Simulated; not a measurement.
**Moving the knobs of a GW run on KLaMgWO6 (F-43m)**

A base run on KLaMgWO6 (F-43m), then changed inputs.

Calculated with an electronic-structure code; G0W0 on PBE, plane waves, PAW; PAW set soft_1.

## (1) Starting point

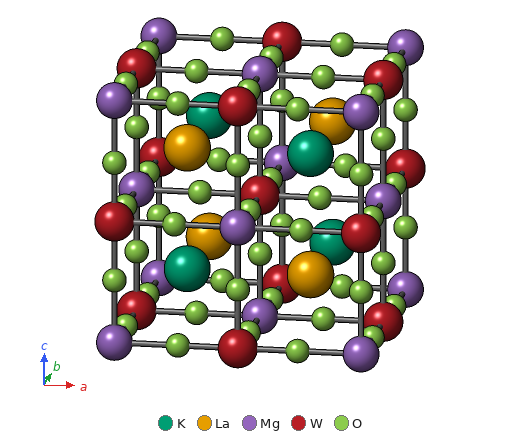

Start, viewed slightly off an axis; potassium teal, lanthanum orange, magnesium purple, tungsten red, oxygen green. This picture shows the conventional cell, with its axes. Some periodic images of atoms are drawn too.

As a file:

```cif
data_structure
_symmetry_space_group_name_H-M 'P 1'
_symmetry_Int_Tables_number 1
_cell_length_a 5.6518
_cell_length_b 5.6518
_cell_length_c 5.6518
_cell_angle_alpha 60.000
_cell_angle_beta 60.000
_cell_angle_gamma 60.000
_cell_volume 127.66
loop_
_atom_site_label
_atom_site_type_symbol
_atom_site_fract_x
_atom_site_fract_y
_atom_site_fract_z
_atom_site_occupancy
K1 K 0.75000 0.75000 0.75000 1
La2 La 0.25000 0.25000 0.25000 1
Mg3 Mg 0.00000 0.00000 0.00000 1
W4 W 0.50000 0.50000 0.50000 1
O5 O 0.74287 0.25713 0.25713 1
O6 O 0.25713 0.74287 0.74287 1
O7 O 0.74287 0.74287 0.25713 1
O8 O 0.25713 0.25713 0.74287 1
O9 O 0.25713 0.74287 0.25713 1
O10 O 0.74287 0.25713 0.74287 1
```

The cell and positions are those that the Materials Project relaxed with its own functionals (PBE, PBE+U or r2SCAN), kept fixed. Spin-orbit coupling is left out unless a step names it.

## (2) The base run: 2×2×2 mesh, 325 empty bands, screening to 108 eV, PAW set soft_1 files

Now the one-shot GW correction: screening in the RPA, then the self-energy of the levels asked for. This step takes PAW set soft_1 files.

input.yaml reads:

```yaml
crystal:
  lattice:
    - [0.0, 3.99643456, 3.99643456]
    - [3.99643456, 0.0, 3.99643456]
    - [3.99643456, 3.99643456, 0.0]
  atoms:
    - { symbol: K, position: [0.75, 0.75, 0.75] }
    - { symbol: La, position: [0.25, 0.25, 0.25] }
    - { symbol: Mg, position: [0.0, 0.0, 0.0] }
    - { symbol: W, position: [0.5, 0.5, 0.5] }
    - { symbol: O, position: [0.74286857, 0.25713143, 0.25713143] }
    - { symbol: O, position: [0.25713143, 0.74286857, 0.74286857] }
    - { symbol: O, position: [0.74286857, 0.74286857, 0.25713143] }
    - { symbol: O, position: [0.25713143, 0.25713143, 0.74286857] }
    - { symbol: O, position: [0.25713143, 0.74286857, 0.25713143] }
    - { symbol: O, position: [0.74286857, 0.25713143, 0.74286857] }
kpoints:
  mp_grid: { grid: [2, 2, 2] }
hamiltonian:
  xc: pbe
  pseudopotentials: { kind: paw, paw: { folder: soft_1 } }
scf:
  occupations: { method: fixed }
gw:
  n_empty_bands: 325
  ecut_chi: 108
  qp_bands: [v3, c3]
  qp_kpoints: band_edges
  screening: { model: contour_deformation }
```

Command:

```console
> dft run input.yaml --threads 2 --pin off --max-ram 92160MiB --backend cuda --events-out ev --progress --plain --runs-dir out --devices 1 --max-vram 13GiB
```

Numbers of over 12 decimals in the logs are rounded to 6 here.

What it wrote:

```text
GPUs: using 1 of 1 available (devices: 1).
Engine: dft, x86_64-unknown-linux-gnu
Pseudopotentials: kind: paw
Pseudopotential: K, paw, valence charge 9, recommended cutoff 420 eV (normal), soft_1/K.paw
Pseudopotential: La, paw, valence charge 11, recommended cutoff 420 eV (normal), soft_1/La.paw
Pseudopotential: Mg, paw, valence charge 10, recommended cutoff 420 eV (normal), soft_1/Mg.paw
Pseudopotential: W, paw, valence charge 14, recommended cutoff 420 eV (normal), soft_1/W.paw
Pseudopotential: O, paw, valence charge 6, recommended cutoff 420 eV (normal), soft_1/O.paw
Functional definition: PBE
  parameter kappa = 0.804
  parameter beta = 0.066725
  exchange = pbe_x(kappa = kappa, mu = beta*pi^2/3)
  correlation = pbe_c(beta = beta)
device memory: the entry about to start is reckoned to put 1.9 GiB on a device that reports 51.8 GiB free (of which the cap on the GPU budget leaves the run 13.0 GiB)
GPU FFT provider: cuFFT
GPU libraries: cuBLAS 13.8.2, cuFFT 12.4.0, cuSOLVER 12.3.4
Crystal: 10 atoms, lattice volume = 127.658 Å³
Basis set: ecut = 420 eV, 2445 PW (Γ)
Bands: 50, of which v1, the nominal top of the filled ones, is band 40 counted from 1 (39 counted from 0)
Symmetry: 24 space group operations
Space group: F-43m (ITA 216), of the structure as read, at distance tolerance 5.0e-5 Å
k-points: 3 of 8
Non-local potential: K, projectors of the file, l = 0: 3, l = 1: 2, l = 2: 2
Non-local potential: La, projectors of the file, l = 0: 3, l = 1: 2, l = 2: 2, l = 3: 3
Non-local potential: Mg, projectors of the file, l = 0: 3, l = 1: 2, l = 2: 1
Non-local potential: W, projectors of the file, l = 0: 3, l = 1: 2, l = 2: 2, l = 3: 1
Non-local potential: O, projectors of the file, l = 0: 2, l = 1: 2, l = 2: 1
PAW form: soft (Blöchl's): semilocal exchange-correlation on the pseudo side does not see the compensation charge
PAW one-centre angular grid: K, 110 points (default); XC on 64 Gauss nodes
PAW one-centre angular grid: La, 590 points (default); XC on 64 Gauss nodes
PAW one-centre angular grid: Mg, 110 points (default); XC on 64 Gauss nodes
PAW one-centre angular grid: W, 590 points (default); XC on 64 Gauss nodes
PAW one-centre angular grid: O, 110 points (default); XC on 64 Gauss nodes
Initial density: superposition of atomic densities (chi_scale 0.1, normalization cell, long waves kept (reshape's long-wave potential 0.01 eV rms))
Initial wavefunctions: pseudopotential atomic-orbital guess
GPU buffer pool allocated for 64000 grid points (all kernels)
GPU transforms: local potential and band sums: pruned to the plane-wave sphere, on 40×40×40
Functional: x = pbe(κ = 0.804, μ = 0.219515), c = pbe(β = 0.066725)
[...]
E sigma→0 (E₀):  -23513.289404 eV
Fermi energy:    9.154347 eV
--- Per-component energies (eV) ---
  E_band       = -587.204419
  E_kinetic    = 1938.172863
  E_local      = -5241.638207  (includes V_loc(G=0)·N_el)
  E_nonlocal   = 583.915777
  E_hartree    = 1912.113459
  E_xc         = -1003.119717
  E_vxc        = -1125.307620  (∫ρ·V_xc dr)
  E_paw        = -16052.727588  (= ΣΔE_a)
  E_vpaw       = -566.581951  (= ΣTr[D̂ρ^β])
  E_aug_tail   = 0.004776  (compensation charges beyond the density's cutoff)
  E_ewald      = -5650.010765
  E_smearing   = -0.000000  (= −TS)
  E_closure    = -0.000000  (closes the sum)
  Σ components = -23513.289404   (vs F -23513.289404, Δ=0.00e0)
--- Band table (eV) ---
  k-point 0: bands = [... 36 lower, 8.6589, 9.1543, 9.1543, 9.1543, 11.8701, 11.8701, 11.8701, 12.3756, ... 6 higher]
  k-point 1: bands = [... 36 lower, 8.3431, 8.5787, 8.5787, 8.8337, 12.0557, 12.1470, 12.1470, 12.3580, ... 6 higher]
  k-point 2: bands = [... 36 lower, 7.8131, 8.3844, 8.3844, 9.1113, 11.6426, 12.2982, 12.3066, 12.3066, ... 6 higher]
--- G₀W₀: contour deformation, 6 samples at zero and on the imaginary axis and 1 off it, 8 q-points, 325 empty bands' worth ---
  eigenvalues of the whole cell's RPA ε∞ on this k-mesh (on a slab, of 1 + 4πα/V) = 5.4808, 5.4808, 5.4808; static W/v taken at q = 0 is 0.182455
  gw.qp_kpoints: band_edges: 3 of 3 stored k-points solved, in 1 pass; an edge of the gap read off the rows below is read off those points alone
  `?` marks the rows in doubt; gw_qp.tsv's column doubts and the gw_qp event give each row's grounds
    ik  band        ε_KS         Σx   Σc(E_QP)       V_xc       Z   E_QP_lin       E_QP  E_QP is
     0    38      9.1543   -26.1128     4.8263   -20.9275  0.7224     8.7927     8.7952  root
     0    39      9.1543   -26.1128     4.8263   -20.9275  0.7224     8.7927     8.7952  root
     0    40      9.1543   -26.1128     4.8263   -20.9275  0.7224     8.7927     8.7952  root
     0    41     11.8701   -14.6941    -4.7154   -20.5999  0.7644    13.0882    13.0606  root
     0    42     11.8701   -14.6941    -4.7154   -20.5999  0.7644    13.0882    13.0606  root
     0    43     11.8701   -14.6941    -4.7154   -20.5999  0.7644    13.0882    13.0606  root
     1    38      8.5787   -25.7171     4.8607   -20.4152  0.7219     8.1331     8.1375  root
     1    39      8.5787   -25.7171     4.8607   -20.4152  0.7219     8.1331     8.1375  root
     1    40      8.8337   -25.8364     5.0273   -20.3717  0.7169     8.3920     8.3964  root
     1    41     12.0557   -17.7900    -7.4258   -27.5607  0.7095    14.7102    14.4006  root ?
     1    42     12.1470   -17.5223    -7.5214   -27.3973  0.7094    14.8049    14.5007  root ?
     1    43     12.1470   -17.5223    -7.5214   -27.3973  0.7094    14.8049    14.5007  root ?
     2    38      8.3844   -25.9260     4.9332   -20.5171  0.7223     7.9034     7.9087  root
     2    39      8.3844   -25.9260     4.9332   -20.5171  0.7223     7.9034     7.9087  root
     2    40      9.1113   -25.9242     4.8206   -20.7169  0.7233     8.7215     8.7246  root
     2    41     11.6426   -15.2165    -5.6290   -22.4503  0.7534    13.3137    13.2474  root
     2    42     12.2982   -20.3054   -10.9252   -34.3534  0.6546    16.2205    15.4211  root ?
     2    43     12.3066   -20.3482   -10.5981   -34.0407  0.6581    16.1515    15.4010  root ?
[key lines of the parts left out:]
SCF converged after 10 iterations
Free energy (F): -23513.289404 eV
```

Elapsed: 10 s, on 1 × NVIDIA H100 80GB HBM3 (shared by 6 runs) with 2 threads of AMD EPYC 7R13 (Zen 3), shared host; peak memory 1.2 GiB.

In the SCF lines HF is the Harris–Foulkes energy and dr2 the Hartree energy of the density residual, in eV; the loop may stop once dr2 is under the threshold and the program's other checks hold. Hψ counts applications of the Hamiltonian.

This step gave:

* bands summed: 365
* RPA ε∞ on this mesh (eigenvalues): 5.481, 5.481, 5.481
* plane waves in the screening matrix: 331
* q-points in the mesh: 8
* G0W0 gap on the mesh: 4.265 eV
* k of the valence top: 0, 0, 0
* k of the conduction bottom: 0, 0, 0
* starting gap on the mesh: 2.488 eV
* Z at the valence top: 0.7224
* Z at the conduction bottom: 0.7644
* least direct G0W0 gap on the computed points: 4.265 eV

The gap on the mesh goes from 2.49 eV to 4.27 eV, a correction of +1.78 eV, though a band edge has moved to another state.

## (3) Variant: coarser q mesh

input.yaml, as its differences from that of step 2:

```diff
@@ -24,4 +24,4 @@
 gw:
-  n_empty_bands: 325
-  ecut_chi: 108
+  n_empty_bands: 289
+  ecut_chi: 100
   qp_bands: [v3, c3]
@@ -29 +29,2 @@
   screening: { model: contour_deformation }
+  q_mesh: [1, 1, 1]
```

What it wrote:

```text
GPUs: using 1 of 1 available (devices: 1).
[...]
GPU FFT provider: cuFFT
GPU libraries: cuBLAS 13.8.2, cuFFT 12.4.0, cuSOLVER 12.3.4
Crystal: 10 atoms, lattice volume = 127.658 Å³
Basis set: ecut = 420 eV, 2445 PW (Γ)
Bands: 50, of which v1, the nominal top of the filled ones, is band 40 counted from 1 (39 counted from 0)
[... 1 set-up line as in the run before ...]
[...]
k-points: 3 of 8
[...]
GPU buffer pool allocated for 64000 grid points (all kernels)
[...]
SCF iter   1: F=—  HF=-23517.504607 eV  |F-HF|=—  |Δ(HF+E_count)|=         —  Δρ=8.32e-2  dr2=1.74e1  ethr=3.10e-3  ⟨swp⟩=4.0  Hψ=520  notcnv=0  defer=9
[...]
SCF iter  10: F=-23513.289404 eV  HF=-23513.289404 eV  |F-HF|=7.15e-9  |Δ(HF+E_count)|=   3.62e-8  Δρ=3.05e-6  dr2=1.83e-8  ethr=1.25e-10  ⟨swp⟩=9.0  Hψ=562  notcnv=0
SCF 1 converged in 10 iterations: F = -23513.289404 eV  dr2 = 1.83e-8
[...]
NSCF: frozen V_eff on 3 k-points
[...]
G₀W₀ screening: q 1/1
[... further progress lines ...]
[...]
SCF converged after 10 iterations
Free energy (F): -23513.289404 eV
[...]
Internal energy: -23513.289404 eV  (E = F + TS)
E sigma→0 (E₀):  -23513.289404 eV
Fermi energy:    9.154347 eV
[...]
--- Band table (eV) ---
  k-point 0: bands = [... 36 lower, 8.6589, 9.1543, 9.1543, 9.1543, 11.8701, 11.8701, 11.8701, 12.3756, ... 6 higher]
  k-point 1: bands = [... 36 lower, 8.3431, 8.5787, 8.5787, 8.8337, 12.0557, 12.1470, 12.1470, 12.3580, ... 6 higher]
  k-point 2: bands = [... 36 lower, 7.8131, 8.3844, 8.3844, 9.1113, 11.6426, 12.2982, 12.3066, 12.3066, ... 6 higher]
[...]
bands read: the sum over 329 bands ends inside a degenerate multiplet in 1 slot, whose members it reads at an even weight; the widest, k=0: bands 329 to 331 (counted from 1) at 1/3 each
[...]
0    38      9.1543   -27.3749     5.9463   -20.9275  0.7012     8.6465     8.6532  root
     0    39      9.1543   -27.3749     5.9463   -20.9275  0.7012     8.6465     8.6532  root
     0    40      9.1543   -27.3749     5.9463   -20.9275  0.7012     8.6465     8.6532  root
     0    41     11.8701   -14.1063    -5.3340   -20.5999  0.7452    13.0633    13.0297  root
     0    42     11.8701   -14.1063    -5.3340   -20.5999  0.7452    13.0633    13.0297  root
     0    43     11.8701   -14.1063    -5.3340   -20.5999  0.7452    13.0633    13.0297  root
     1    38      8.5787   -26.4079     5.5366   -20.4152  0.7080     8.1171     8.1226  root
     1    39      8.5787   -26.4079     5.5366   -20.4152  0.7080     8.1171     8.1226  root
     1    40      8.8337   -26.5858     5.7705   -20.3717  0.7019     8.3849     8.3902  root
     1    41     12.0557   -17.3590    -7.8488   -27.5607  0.7077    14.7734    14.4085  root ?
     1    42     12.1470   -17.1967    -7.8676   -27.3973  0.7064    14.8408    14.4799  root ?
     1    43     12.1470   -17.1967    -7.8676   -27.3973  0.7064    14.8408    14.4799  root ?
     2    38      8.3844   -26.5333     5.5743   -20.5171  0.7082     7.9373     7.9426  root
     2    39      8.3844   -26.5333     5.5743   -20.5171  0.7082     7.9373     7.9426  root
     2    40      9.1113   -26.6709     5.5666   -20.7169  0.7072     8.7200     8.7238  root
     2    41     11.6426   -14.5273    -6.3234   -22.4503  0.7380    13.3238    13.2422  root
     2    42     12.2982   -20.1972   -10.8918   -34.3534  0.6640    16.4019    15.5626  root ?
     2    43     12.3066   -20.2377   -10.5819   -34.0407  0.6668    16.3096    15.5277  root ?
```

Wall time 4.9 s (1 × NVIDIA H100 80GB HBM3 (shared by 6 runs) with 2 threads); peak memory 1.1 GiB; 5.6 s of CPU time.

Against the base:

| setting | base | variant |
| --- | --- | --- |
| empty bands | 325 | 289 |
| screening cutoff (eV) | 108 | 100 |
| q mesh | - | [1, 1, 1] |

| quantity | variant | base |
| --- | --- | --- |
| starting gap on the mesh | 2.488 | 2.488 |
| G0W0 gap on the mesh | 4.306 | 4.265 |
| least direct G0W0 gap on the computed points | 4.376 | 4.265 |
| Z at the valence top | 0.707 | 0.722 |
| Z at the conduction bottom | 0.745 | 0.764 |

## (4) Variant: plasmon pole at a typed frequency

input.yaml, as its differences from that of step 3:

```diff
@@ -28,3 +28,3 @@
   qp_kpoints: band_edges
-  screening: { model: contour_deformation }
-  q_mesh: [1, 1, 1]
+  screening: { model: godby_needs }
+  plasmon_pole_fit_frequency: 10
```

What it wrote:

```text
GPUs: using 1 of 1 available (devices: 1).
[...]
GPU FFT provider: cuFFT
GPU libraries: cuBLAS 13.8.2, cuFFT 12.4.0, cuSOLVER 12.3.4
Crystal: 10 atoms, lattice volume = 127.658 Å³
Basis set: ecut = 420 eV, 2445 PW (Γ)
Bands: 50, of which v1, the nominal top of the filled ones, is band 40 counted from 1 (39 counted from 0)
[... 1 set-up line as in the run before ...]
[...]
k-points: 3 of 8
[...]
GPU buffer pool allocated for 64000 grid points (all kernels)
[...]
SCF iter   1: F=—  HF=-23517.504607 eV  |F-HF|=—  |Δ(HF+E_count)|=         —  Δρ=8.32e-2  dr2=1.74e1  ethr=3.10e-3  ⟨swp⟩=4.0  Hψ=520  notcnv=0  defer=9
[...]
SCF iter  10: F=-23513.289404 eV  HF=-23513.289404 eV  |F-HF|=7.15e-9  |Δ(HF+E_count)|=   3.62e-8  Δρ=3.05e-6  dr2=1.83e-8  ethr=1.25e-10  ⟨swp⟩=9.0  Hψ=562  notcnv=0
SCF 1 converged in 10 iterations: F = -23513.289404 eV  dr2 = 1.83e-8
[...]
G₀W₀ screening: q 1/3
[... further progress lines ...]
[...]
SCF converged after 10 iterations
Free energy (F): -23513.289404 eV
[...]
Internal energy: -23513.289404 eV  (E = F + TS)
E sigma→0 (E₀):  -23513.289404 eV
Fermi energy:    9.154347 eV
[...]
--- Band table (eV) ---
  k-point 0: bands = [... 36 lower, 8.6589, 9.1543, 9.1543, 9.1543, 11.8701, 11.8701, 11.8701, 12.3756, ... 6 higher]
  k-point 1: bands = [... 36 lower, 8.3431, 8.5787, 8.5787, 8.8337, 12.0557, 12.1470, 12.1470, 12.3580, ... 6 higher]
  k-point 2: bands = [... 36 lower, 7.8131, 8.3844, 8.3844, 9.1113, 11.6426, 12.2982, 12.3066, 12.3066, ... 6 higher]
--- G₀W₀: ω_p = 10.0000 eV, 8 q-points, 289 empty bands' worth ---
[...]
GN-PPA: 223218/649637 pairs with Re ω̃² < 0 across q-mesh
[...]
0    38      9.1543   -26.1128     5.0033   -20.9275  0.7301     8.9720     8.9723  root
     0    39      9.1543   -26.1128     5.0033   -20.9275  0.7301     8.9720     8.9723  root
     0    40      9.1543   -26.1128     5.0033   -20.9275  0.7301     8.9720     8.9723  root
     0    41     11.8701   -14.6941    -4.5414   -20.5999  0.7674    13.2515    13.2345  root
     0    42     11.8701   -14.6941    -4.5414   -20.5999  0.7674    13.2515    13.2345  root
     0    43     11.8701   -14.6941    -4.5414   -20.5999  0.7674    13.2515    13.2345  root
     1    38      8.5787   -25.7171     5.0313   -20.4152  0.7328     8.3074     8.3081  root
     1    39      8.5787   -25.7171     5.0313   -20.4152  0.7328     8.3074     8.3081  root
     1    40      8.8337   -25.8364     5.1968   -20.3717  0.7283     8.5651     8.5659  root
     1    41     12.0557   -17.7900    -7.0386   -27.5607  0.7304    14.9111    14.7878  root ?
     1    42     12.1470   -17.5223    -7.1429   -27.3973  0.7312    15.0063    14.8792  root ?
     1    43     12.1470   -17.5223    -7.1429   -27.3973  0.7312    15.0063    14.8792  root ?
     2    38      8.3844   -25.9260     5.1032   -20.5171  0.7337     8.0777     8.0787  root
     2    39      8.3844   -25.9260     5.1032   -20.5171  0.7337     8.0777     8.0787  root
     2    40      9.1113   -25.9242     4.9985   -20.7169  0.7312     8.9020     8.9025  root
     2    41     11.6426   -15.2165    -5.4398   -22.4503  0.7598    13.4722    13.4366  root
     2    42     12.2982   -20.3054   -10.1983   -34.3534  0.6956    16.5591    16.1479  root ?
     2    43     12.3066   -20.3482    -9.9015   -34.0407  0.6975    16.4765    16.0975  root ?
```

The job ended after 6.3 s (1 × NVIDIA H100 80GB HBM3 (shared by 6 runs) with 2 threads; peak memory 1.2 GiB).

The G0W0 gap on the mesh is 4.262 eV.

Against the base:

| setting | base | variant |
| --- | --- | --- |
| empty bands | 325 | 289 |
| screening cutoff (eV) | 108 | 100 |
| frequency model | contour deformation | plasmon pole |
| plasmon pole fit frequency | - | 10 |

| quantity | variant | base |
| --- | --- | --- |
| starting gap on the mesh | 2.488 | 2.488 |
| G0W0 gap on the mesh | 4.262 | 4.265 |
| least direct G0W0 gap on the computed points | 4.262 | 4.265 |
| Z at the valence top | 0.730 | 0.722 |
| Z at the conduction bottom | 0.767 | 0.764 |

## (5) Results

```
base                              : 4.27 eV, 10 s
coarser q mesh                    : 4.31 eV, 4.9 s
plasmon pole at a typed frequency : 4.26 eV, 6.3 s
```

What this shows: Coarser q mesh: the gap moves by +0.04 eV and the time by a factor of 0.49; such settings are too crude to quote. The variant differs from the base in empty bands, screening cutoff and q mesh together, so the change can't be laid to one of them. Plasmon pole at a typed frequency: the gap moves by −0.003 eV. The variant differs from the base in empty bands, screening cutoff, frequency model and plasmon pole fit frequency together, so the change can't be laid to one of them. All runs here use a coarse mesh and modest cutoffs; they test settings and are not final values. The 2×2×2 mesh is coarse for this cell (its supercell is 11 Å along the shortest edge). The RPA ε∞ on it, from the PBE start, is 5.48; such meshes misread the long-range screening, most where the gap is narrow. Empty 4f levels lie among the conduction bands. Their place in the start is unsure; it enters the screening, and the edge itself where they lie low. The many-body steps are scalar-relativistic: spin-orbit coupling is not in them.

[Paths, hosts, dates, memory and timing lines, banners, echoed tables and standing remarks are left out of the program output.]

[Logs are printed without paths, hosts, clocks, repeated set-up lines and the standing remarks that a program may print on its own settings, such as how far it seeks lower states.]

[Runs of the session that timed out or met a known fault of the program may be left out.]

[Cells called generated may have been cut or substituted from an entry of the Crystallography Open Database or the Materials Project.]

[Hosts, paths, dates, database ids (printed as entryN), source tags and the programs' standing remarks are cut or masked in the printed files.]
